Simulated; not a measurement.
# Reflectivity of TiO₂

Anatase (TiO₂) in the tetragonal space group I4₁/amd, with a = 3.784 Å and c = 9.515 Å. The program computed the response with PBEsol and spin–orbit coupling, from independent transitions between the bands, on a mesh of 10 × 10 × 10 k-points with the bands interpolated in between, with Gaussian lines of 0.17 eV full width. The curve follows from the dielectric function for the field along the optic axis.

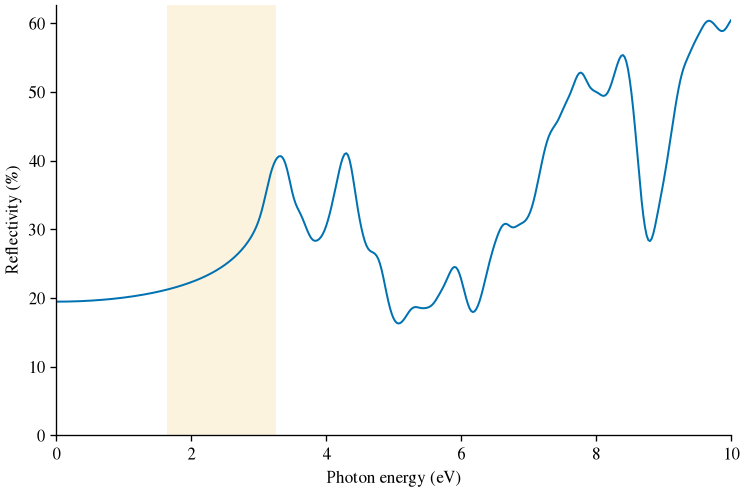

At normal incidence a surface in air reflects 22.3 % of light of 2.0 eV. Visible light is shaded.

The attraction between electron and hole is left out; it would move strength to lower energies. Local fields are left out too. The smallest gap of all, 2.09 eV, is indirect; the weak absorption that sets in there needs phonons and is missing here. PBEsol as a rule gives too small gaps, so direct absorption probably starts at a higher energy in the real crystal.

The run (SCF, optical response and bands, PBEsol, spin-orbit, TiO2, 6 atoms, k-mesh 8×8×8, cutoff 420 eV, dense mesh 10×10×10) took 13 min on 4 threads of Intel Xeon at 2.10GHz (Emerald Rapids), shared host.
